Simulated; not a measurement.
# AcBr3: band edges against volume, part 2 of 4

How does the volume move the gap of AcBr3?

DFT PBEsol, scalar-relativistic, plane waves, PAW.

So far, gap on the ground-state mesh (eV): step 2 (the cell as tabulated) 4.02; step 3 (curvature at the band edges) 4.02.

The database entry behind the starting cell is an old determination (1948), so it need not match the best structure at ambient conditions.

## 4. Another volume, V/V0 1.05

The geometry is relaxed under the constraints or the target pressure that the input names.

The next volume of the series.

The cell differs from the one that the last finished run ended in (a 8.070 → 8.202 Å, b 8.070 → 8.202 Å, c 4.690 → 4.767 Å).

Contents of input.yaml:

```yaml
crystal:
  lattice:
    - [8.2023185945, 0.0, 0.0]
    - [-4.1011592972, 7.1034162728, 0.0]
    - [0.0, 0.0, 4.7668989135]
  atoms:
    - { symbol: Ac, position: [0.3333333333, 0.6666666667, 0.25] }
    - { symbol: Ac, position: [0.6666666667, 0.3333333333, 0.75] }
    - { symbol: Br, position: [0.3868378523, 0.301079686, 0.25] }
    - { symbol: Br, position: [0.0857581664, 0.3868378523, 0.75] }
    - { symbol: Br, position: [0.698920314, 0.0857581664, 0.25] }
    - { symbol: Br, position: [0.6131621477, 0.698920314, 0.75] }
    - { symbol: Br, position: [0.9142418336, 0.6131621477, 0.25] }
    - { symbol: Br, position: [0.301079686, 0.9142418336, 0.75] }
kpoints:
  mp_grid: { grid: [3, 3, 6] }
hamiltonian:
  xc: pbesol
scf:
  occupations: { method: gaussian, width: 0.02 }
output:
  forces: true
  stress: true
  eigenvalues: true
  write_density: true
  write_potential: true
  elf: true
  volumetric_format: npy
relax:
  adjacent_minimum: "off"
  f_tol: 0.001
  max_steps: 60
  cell: { stress_tol: 0.02, fix: [volume] }
```

Launch:

```sh
$ dft run input.yaml --threads 4 --pin off --max-ram 9216MiB --backend cpu --events-out ev --progress --plain --runs-dir out
```

Numbers of over 12 decimals in the logs are rounded to 6 here.

What it wrote:

```text
[...]
Crystal: 8 atoms, lattice volume = 277.741 Å³
Basis set: ecut = 590 eV, 8995 PW (Γ), exchange–correlation on 150×150×90 points (8 copies of the dense FFT grid, shifted against one another)
Bands: 51, of which v1, the nominal top of the filled ones, is band 42 counted from 1 (41 counted from 0)
Symmetry: 12 space group operations
[...]
k-points: 12 of 54
[...]
SCF iter   1: F=—  HF=-48159.634034 eV  |F-HF|=—  |Δ(HF+E_count)|=         —  Δρ=5.73e-2  dr2=2.97e1  ethr=3.10e-3  ⟨swp⟩=19.8  Hψ=4661  notcnv=0
[...]
SCF iter   9: F=-48152.315487 eV  HF=-48152.315487 eV  |F-HF|=3.31e-9  |Δ(HF+E_count)|=   1.84e-6  Δρ=3.28e-6  dr2=3.80e-8  ethr=1.19e-10  ⟨swp⟩=29.9  Hψ=7618  notcnv=0
SCF 1 converged in 9 iterations: F = -48152.315487 eV  dr2 = 3.80e-8
[...]
relax step   1: F+E_penalty+E_count = -48152.31548736 eV  Δ(F+E_penalty+E_count) = +0.000e0 eV  max|allowed force component| = 1.793e-1 eV/Å  Δτ_max = 0.0000 Å  P = -2.275 GPa  Ω = 277.741 Å³  fix = [volume]  reactions: volume -2.275 GPa  (9 SCF iters, dr2 threshold 1.00e-7 eV, accepted)
Basis set: ecut = 590 eV, 9055 PW (Γ), exchange–correlation on 150×150×90 points (8 copies of the dense FFT grid, shifted against one another)
[...]
SCF iter   6: F=-48152.353214 eV  HF=-48152.353214 eV  |F-HF|=1.38e-7  |Δ(HF+E_count)|=   1.14e-6  Δρ=4.01e-6  dr2=8.43e-8  ethr=9.52e-10  ⟨swp⟩=18.1  Hψ=5810  notcnv=0
SCF 2 converged in 6 iterations: F = -48152.353214 eV  dr2 = 8.43e-8
relax step   2: F+E_penalty+E_count = -48152.35321423 eV  Δ(F+E_penalty+E_count) = -3.773e-2 eV  max|allowed force component| = 1.158e-2 eV/Å  Δτ_max = 0.0575 Å  P = -1.489 GPa  Ω = 277.741 Å³  energy of the carried Pulay correction = -2.550e-18 eV  fix = [volume]  reactions: volume -1.489 GPa  (6 SCF iters, dr2 threshold 8.00e-7 eV, accepted)
[...]
SCF iter   5: F=-48152.354967 eV  HF=-48152.354967 eV  |F-HF|=1.18e-8  |Δ(HF+E_count)|=   9.05e-8  Δρ=1.38e-6  dr2=1.01e-8  ethr=9.83e-11  ⟨swp⟩=16.4  Hψ=5513  notcnv=0
SCF 3 converged in 5 iterations: F = -48152.354967 eV  dr2 = 1.01e-8
relax step   3: F+E_penalty+E_count = -48152.35496657 eV  Δ(F+E_penalty+E_count) = -1.752e-3 eV  max|allowed force component| = 8.597e-3 eV/Å  Δτ_max = 0.0037 Å  P = -1.425 GPa  Ω = 277.741 Å³  energy of the carried Pulay correction = -2.550e-18 eV  fix = [volume]  reactions: volume -1.425 GPa  (5 SCF iters, dr2 threshold 8.26e-8 eV, accepted)
[...]
relax step   4: F+E_penalty+E_count = -48152.35544429 eV  Δ(F+E_penalty+E_count) = -4.777e-4 eV  max|allowed force component| = 1.328e-2 eV/Å  Δτ_max = 0.0059 Å  P = -1.473 GPa  Ω = 277.741 Å³  energy of the carried Pulay correction = +1.275e-18 eV  fix = [volume]  reactions: volume -1.473 GPa  (6 SCF iters, dr2 threshold 2.02e-8 eV, accepted)
[...]
relax step   5: F+E_penalty+E_count = -48152.35558336 eV  Δ(F+E_penalty+E_count) = -1.391e-4 eV  max|allowed force component| = 1.420e-3 eV/Å  Δτ_max = 0.0035 Å  P = -1.427 GPa  Ω = 277.741 Å³  energy of the carried Pulay correction = -6.374e-19 eV  fix = [volume]  reactions: volume -1.427 GPa  (5 SCF iters, dr2 threshold 1.10e-8 eV, accepted)
[...]
relax step   6: F+E_penalty+E_count = -48152.35558545 eV  Δ(F+E_penalty+E_count) = -2.084e-6 eV  max|allowed force component| = 1.730e-4 eV/Å  Δτ_max = 0.0005 Å  P = -1.425 GPa  Ω = 277.741 Å³  energy of the carried Pulay correction = -1.912e-18 eV  fix = [volume]  reactions: volume -1.425 GPa  (5 SCF iters, dr2 threshold 1.26e-10 eV, accepted)
[...]
SCF iter   5: F=-48152.355593 eV  HF=-48152.355593 eV  |F-HF|=4.37e-11  |Δ(HF+E_count)|=   5.03e-9  Δρ=5.01e-8  dr2=6.32e-12  ethr=1.00e-12  ⟨swp⟩=12.1  Hψ=3909  notcnv=0
SCF 7 converged in 5 iterations: F = -48152.355593 eV  dr2 = 6.32e-12
relax step   7: F+E_penalty+E_count = -48152.35559328 eV  Δ(F+E_penalty+E_count) = -7.829e-6 eV  max|allowed force component| = 1.770e-4 eV/Å  Δτ_max = 0.0000 Å  P = -1.425 GPa  Ω = 277.741 Å³  fix = [volume]  reactions: volume -1.425 GPa  stress off target by 2.13e-5 GPa on what of the cell is left free  SCF on the basis re-selected at this cell (its energy is not comparable with the rows above)  (5 SCF iters)
basis re-selected at this cell: Δ(F+E_penalty+E_count) = -7.829e-6 eV, ΔP = +0.000 GPa vs the last step (what re-selecting the basis moved, of the pressure what is left beyond the Pulay correction that the steps carried, after the strain that the cell walked since its last selection, with what the two solves' SCF thresholds leave and, on support functions, any second-order correction that the steps lacked; it is no m [...]
SCF converged after 5 iterations
Free energy (F): -48152.355593 eV
[...]
Internal energy: -48152.355593 eV  (E = F + TS)
E sigma→0 (E₀):  -48152.355593 eV
Fermi energy:    6.442324 eV
[...]
--- Forces (eV/Å), atoms counted from 1 ---
  atom   1  Ac    -0.00000000     0.00000000     0.00000000
  atom   2  Ac     0.00000000    -0.00000000    -0.00000000
  atom   3  Br     0.00011614    -0.00013729    -0.00000000
  atom   4  Br     0.00017697     0.00003193     0.00000000
  atom   5  Br     0.00006083     0.00016923     0.00000000
  atom   6  Br    -0.00011614     0.00013729     0.00000000
  atom   7  Br    -0.00017697    -0.00003193     0.00000000
  atom   8  Br    -0.00006083    -0.00016923    -0.00000000
  max |Σ_I F_I| component: 1.60e-18 eV/Å
--- Stress (GPa, compression-positive) ---
       -1.424814       0.000000      -0.000000
       -0.000000      -1.424814      -0.000000
       -0.000000      -0.000000      -1.424846
  P = ⅓ Tr σ = -1.4248 GPa (-14.248 kbar)
--- Band table (eV; the first three rows and the last of 12) ---
  k-point 0: bands = [... 38 lower, 4.0120, 4.3200, 4.4250, 4.4250, 8.4596, 8.9784, 8.9784, 9.0699, ... 5 higher]
  k-point 1: bands = [... 38 lower, 3.9078, 3.9789, 4.2847, 4.2847, 8.6490, 8.9797, 8.9797, 9.6531, ... 5 higher]
  k-point 2: bands = [... 38 lower, 3.7595, 3.8321, 4.1065, 4.1065, 9.1186, 9.2499, 9.2499, 9.7892, ... 5 higher]
  k-point 11: bands = [... 38 lower, 4.0253, 4.0253, 4.1390, 4.1390, 9.6383, 9.6383, 9.7967, 9.7967, ... 5 higher]
--- Relaxed structure (6 steps of the walk, 6 accepted, 1 SCFs on fresh bases) ---
  F+E_penalty+E_count = -48152.35559328 eV   max|allowed force component| = 1.770e-4 eV/Å   (the final SCF, on the basis selected at the relaxed cell)
  cell:  # Å, volume = 277.7409 Å³
    - [8.280255, -2.9141977699831116e-11, 0.0]
    - [-4.140128, 7.170911, 0.0]
    - [0.0, 0.0, 4.677586]
  atoms:
    - { symbol: Ac, position: [0.333333, 0.666667, 0.250000] }
    - { symbol: Ac, position: [0.666667, 0.333333, 0.750000] }
    - { symbol: Br, position: [0.394105, 0.307415, 0.250000] }
    - { symbol: Br, position: [0.086690, 0.394105, 0.750000] }
    - { symbol: Br, position: [0.692585, 0.086690, 0.250000] }
    - { symbol: Br, position: [0.605895, 0.692585, 0.750000] }
    - { symbol: Br, position: [0.913310, 0.605895, 0.250000] }
    - { symbol: Br, position: [0.307415, 0.913310, 0.750000] }
```

The job ended after 49 s (4 threads of Arm Neoverse V1, shared host; peak memory 1.4 GiB; 3.1 min of CPU time).

Step by step:

| step | energy less that of the first step (eV) | largest force component (eV/Å) | pressure (GPa) | volume (Å³) |
| --- | --- | --- | --- | --- |
| 1 | 0.0000 | 0.1793 | -2.27 | 277.74 |
| 2 | -0.0377 | 0.0116 | -1.49 | 277.74 |
| 3 | -0.0395 | 0.0086 | -1.43 | 277.74 |
| 4 | -0.0400 | 0.0133 | -1.47 | 277.74 |
| 5 | -0.0401 | 0.0014 | -1.43 | 277.74 |
| 6 | -0.0401 | 0.0002 | -1.42 | 277.74 |
| 7* | -0.0401 | 0.0002 | -1.42 | 277.74 |

Relaxation steps marked * repeat the geometry before them on a plane-wave basis chosen anew for their cell, so energy and pressure can jump there.

Forces are held to the 12 operations that the run works with; a distortion that breaks them can't arise in this run.

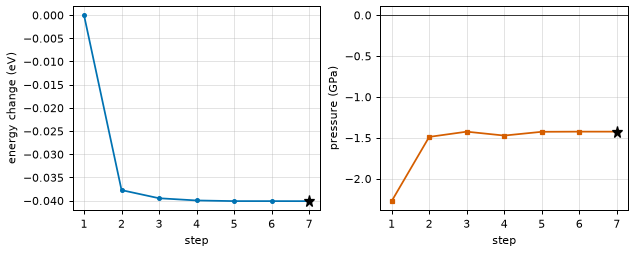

Energy and pressure along the relaxation. Stars mark steps on a basis chosen anew.

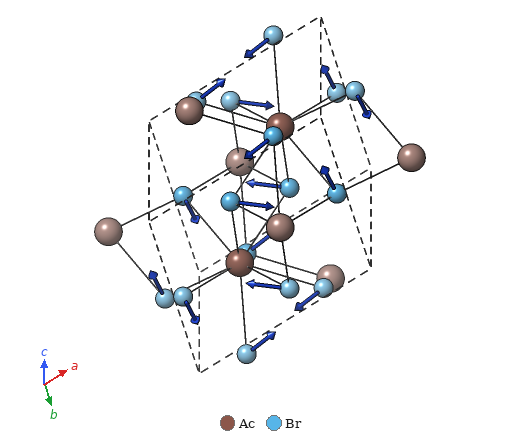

Displacements in the relaxation, exaggerated, measured against the changing cell; the longest in the cell stands for 0.06 Å. Some periodic images of atoms are drawn too.

| conventional cell, symmetrised | before | after | change |
| --- | --- | --- | --- |
| a (Å) | 8.202 | 8.280 | +1.0 % |
| b (Å) | 8.202 | 8.280 | +1.0 % |
| c (Å) | 4.767 | 4.678 | -1.9 % |
| volume (Å³/atom) | 34.72 | 34.72 | +0.0 % |

The atoms that moved most (Å, as changes of fractional coordinates times the final cell):

| atom | dx | dy | dz | length |
| --- | --- | --- | --- | --- |
| Br6 | -0.034 | -0.045 | 0.000 | 0.057 |
| Br7 | 0.022 | -0.052 | 0.000 | 0.057 |
| Br8 | 0.056 | -0.007 | 0.000 | 0.057 |
| Br4 | -0.022 | 0.052 | 0.000 | 0.057 |
| Br3 | 0.034 | 0.045 | 0.000 | 0.057 |
| Br5 | -0.056 | 0.007 | 0.000 | 0.057 |

Numbers from this step:

| Item | Value |
| --- | --- |
| free energy | -48152.3556 eV |
| pressure | -1.425 GPa |
| energy per atom | -6019.0444 eV |
| volume per atom | 34.72 Å³/atom |
| gap on the ground-state mesh | 4.035 eV |
| direct gap on the ground-state mesh | 4.035 eV |

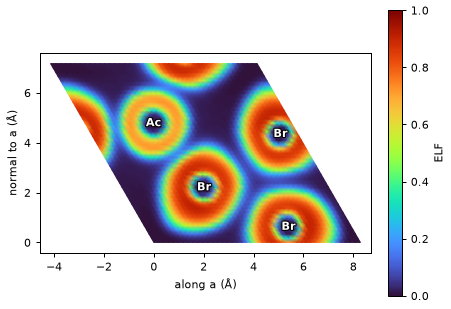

ELF in the ab plane at fractional z = 0.250, with atoms of Ac and Br within 0.2 Å of it. It is the smooth field of the valence electrons, not physical close to the nuclei.

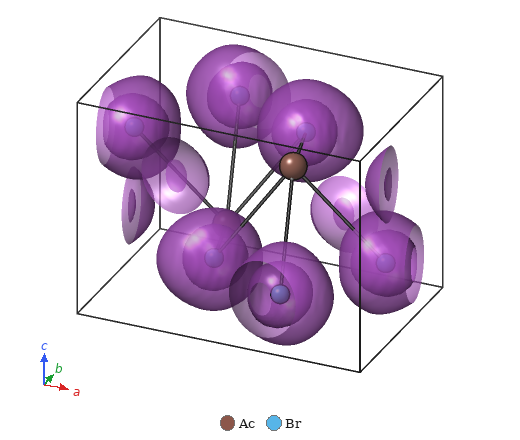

Surface of ELF = 0.83.

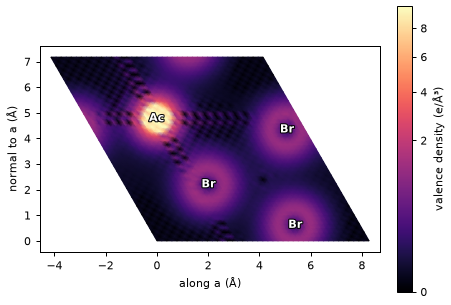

Valence density in the ab plane at fractional z = 0.250, with atoms of Ac and Br within 0.2 Å of it. It is the smooth field of the valence electrons, not physical close to the nuclei. The colour scale is stretched toward low values.

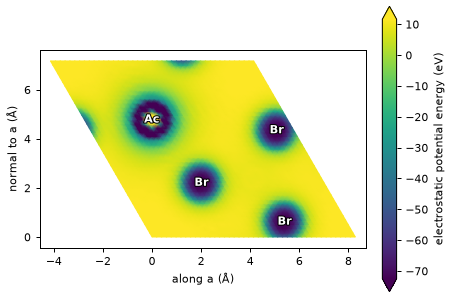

Electrostatic potential energy in the ab plane at fractional z = 0.250, with atoms of Ac and Br within 0.2 Å of it. With pseudopotentials it is smooth inside the atoms' cores, unlike the true potential.

The relaxation ends with a largest force component of 1.8e-4 eV/Å.

## 5. Band mesh and path, V/V0 1.05

A mesh of 6×6×8 points at fixed density shows where the extrema lie and feeds the interpolation.

Contents of input.yaml:

```yaml
crystal:
  lattice:
    - [8.2802550333, 0.0, 0.0]
    - [-4.1401275166, 7.1709112086, 0.0]
    - [0.0, 0.0, 4.6775860328]
  atoms:
    - { symbol: Ac, position: [0.3333333333, 0.6666666667, 0.25] }
    - { symbol: Ac, position: [0.6666666667, 0.3333333333, 0.75] }
    - { symbol: Br, position: [0.3941048838, 0.3074151317, 0.25] }
    - { symbol: Br, position: [0.0866897521, 0.3941048838, 0.75] }
    - { symbol: Br, position: [0.6925848683, 0.0866897521, 0.25] }
    - { symbol: Br, position: [0.6058951162, 0.6925848683, 0.75] }
    - { symbol: Br, position: [0.9133102479, 0.6058951162, 0.25] }
    - { symbol: Br, position: [0.3074151317, 0.9133102479, 0.75] }
kpoints:
  mp_grid: { grid: [3, 3, 6] }
  band_path:
    path:
      - [[0.0, 0.0, 0.0], [0.5, 0.0, 0.0], [0.33333333, 0.33333333, 0.0], [0.0, 0.0, 0.0], [0.0, 0.0, 0.5], [0.5, 0.0, 0.5], [0.33333333, 0.33333333, 0.5], [0.0, 0.0, 0.5]]
      - [[0.5, 0.0, 0.5], [0.5, 0.0, 0.0]]
      - [[0.33333333, 0.33333333, 0.5], [0.33333333, 0.33333333, 0.0]]
    npoints: 8
hamiltonian:
  xc: pbesol
scf:
  occupations: { method: gaussian, width: 0.01 }
  n_extra_bands: 14
output:
  eigenvalues: true
  boltztrap: { nscf_kmesh: [6, 6, 8] }
checkpoint:
  read: start.run
  write: ck
  compress: false
  write_wavefunctions: false
  write_every: 100000
```

What it wrote:

```text
[...]
Crystal: 8 atoms, lattice volume = 277.741 Å³
Basis set: ecut = 590 eV, 9043 PW (Γ)
Bands: 56, of which v1, the nominal top of the filled ones, is band 42 counted from 1 (41 counted from 0)
Symmetry: 12 space group operations
[...]
k-points: 12 of 54
[...]
SCF iter   3: F=-48152.355590 eV  HF=-48152.355590 eV  |F-HF|=3.42e-10  |Δ(HF+E_count)|=  2.69e-10  Δρ=5.00e-7  dr2=5.16e-10  ethr=1.60e-12  ⟨swp⟩=1.0  Hψ=1393  notcnv=0
SCF 1 converged in 3 iterations: F = -48152.355590 eV  dr2 = 5.16e-10
[...]
SCF converged after 3 iterations
Free energy (F): -48152.355590 eV
[...]
Internal energy: -48152.355590 eV  (E = F + TS)
E sigma→0 (E₀):  -48152.355590 eV
Fermi energy:    6.442298 eV
[...]
--- Band table (eV; the first three rows and the last of 12) ---
  k-point 0: bands = [... 38 lower, 4.0120, 4.3200, 4.4250, 4.4250, 8.4596, 8.9784, 8.9784, 9.0699, ... 10 higher]
  k-point 1: bands = [... 38 lower, 3.9078, 3.9789, 4.2847, 4.2847, 8.6490, 8.9797, 8.9797, 9.6531, ... 10 higher]
  k-point 2: bands = [... 38 lower, 3.7595, 3.8320, 4.1065, 4.1065, 9.1186, 9.2499, 9.2499, 9.7892, ... 10 higher]
  k-point 11: bands = [... 38 lower, 4.0253, 4.0253, 4.1389, 4.1389, 9.6383, 9.6383, 9.7967, 9.7967, ... 10 higher]
```

The job ended after 40 s (4 threads; peak memory 1.7 GiB; 2.6 min of CPU time).

Electronic bands along the path, in eV, zero at the Fermi level of the run; v1 is the highest filled band, c1 the lowest empty one:

| point | v4 | v3 | v2 | v1 | c1 | c2 | c3 | c4 |
| --- | --- | --- | --- | --- | --- | --- | --- | --- |
| Γ | -2.43 | -2.12 | -2.02 | -2.02 | 2.02 | 2.54 | 2.54 | 2.63 |
| M | -2.59 | -2.54 | -2.29 | -1.99 | 2.31 | 2.44 | 2.65 | 2.88 |
| K | -2.69 | -2.38 | -2.15 | -2.15 | 2.44 | 2.44 | 2.60 | 2.76 |
| Γ | -2.43 | -2.12 | -2.02 | -2.02 | 2.02 | 2.54 | 2.54 | 2.63 |
| A | -2.47 | -2.47 | -2.47 | -2.47 | 3.42 | 3.42 | 3.42 | 3.42 |
| L | -2.45 | -2.45 | -2.28 | -2.28 | 3.06 | 3.06 | 3.41 | 3.41 |
| H | -2.42 | -2.42 | -2.30 | -2.30 | 3.20 | 3.20 | 3.35 | 3.35 |
| A | -2.47 | -2.47 | -2.47 | -2.47 | 3.42 | 3.42 | 3.42 | 3.42 |
| jump to L | -2.45 | -2.45 | -2.28 | -2.28 | 3.06 | 3.06 | 3.41 | 3.41 |
| M | -2.59 | -2.54 | -2.29 | -1.99 | 2.31 | 2.44 | 2.65 | 2.88 |
| jump to H | -2.42 | -2.42 | -2.30 | -2.30 | 3.20 | 3.20 | 3.35 | 3.35 |
| K | -2.69 | -2.38 | -2.15 | -2.15 | 2.44 | 2.44 | 2.60 | 2.76 |

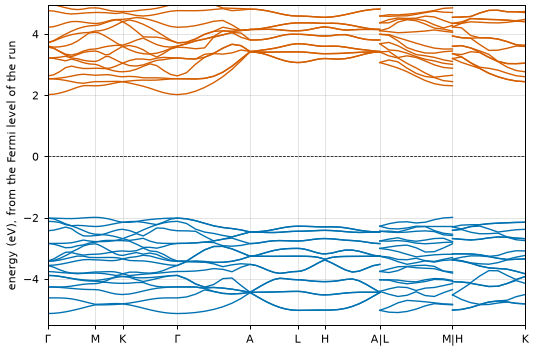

Electronic bands along the path; lines of filled and empty bands in two colours.

The path shows an indirect gap of 4.01 eV (valence top at M, conduction bottom at Γ). The least direct gap is 4.03 eV.

## 6. Effective masses, V/V0 1.05

input.yaml, the sections that differ from step 5:

```yaml
kpoints:
  mp_grid: { grid: [3, 3, 6] }
output:
  eigenvalues: true
  eigenstates:
    kpoints:
      - [0.0, 0.0, 0.0]
      - [0.010542748, -0.005271374, 0.0]
      - [0.0, 0.009130288, 0.0]
      - [0.0, 0.0, 0.005955688]
      - [0.007454849, 0.002728664, 0.0]
      - [0.007454849, -0.010183513, 0.0]
      - [0.007454849, -0.003727424, 0.004211307]
      - [0.007454849, -0.003727424, -0.004211307]
      [... 151 more points cut here ...]
# crystal, hamiltonian, scf, checkpoint: as in step 5
```

What it wrote:

```text
[...]
Crystal: 8 atoms, lattice volume = 277.741 Å³
Basis set: ecut = 590 eV, 9043 PW (Γ)
Bands: 56, of which v1, the nominal top of the filled ones, is band 42 counted from 1 (41 counted from 0)
Symmetry: 12 space group operations
[...]
k-points: 12 of 54
[...]
--- Band table (eV; the first three rows and the last of 12) ---
  k-point 0: bands = [... 38 lower, 4.0120, 4.3200, 4.4250, 4.4250, 8.4596, 8.9784, 8.9784, 9.0699, ... 10 higher]
  k-point 1: bands = [... 38 lower, 3.9078, 3.9789, 4.2847, 4.2847, 8.6490, 8.9797, 8.9797, 9.6531, ... 10 higher]
  k-point 2: bands = [... 38 lower, 3.7595, 3.8320, 4.1065, 4.1065, 9.1186, 9.2499, 9.2499, 9.7892, ... 10 higher]
  k-point 11: bands = [... 38 lower, 4.0253, 4.0253, 4.1389, 4.1389, 9.6383, 9.6383, 9.7967, 9.7967, ... 10 higher]
[key lines of the parts left out:]
SCF converged after 3 iterations
Free energy (F): -48152.355590 eV
Fermi energy:    6.442298 eV
```

Elapsed: 71 s, on 4 threads; peak memory 2.7 GiB.

At V/V0 = 1.05 the gap is 4.01 eV, from M to Γ, against 4.02 eV (Γ to Γ) at 1.

[end of part 2 of 4]

[Launcher and loader lines and one remark on files are left out of these logs.]

[Logs are printed without paths, hosts, clocks, repeated set-up lines and the standing remarks that a program may print on its own settings, such as how far it seeks lower states.]

[Hosts, paths, dates, database ids (printed as entryN), source tags and the programs' standing remarks are cut or masked in the printed files.]
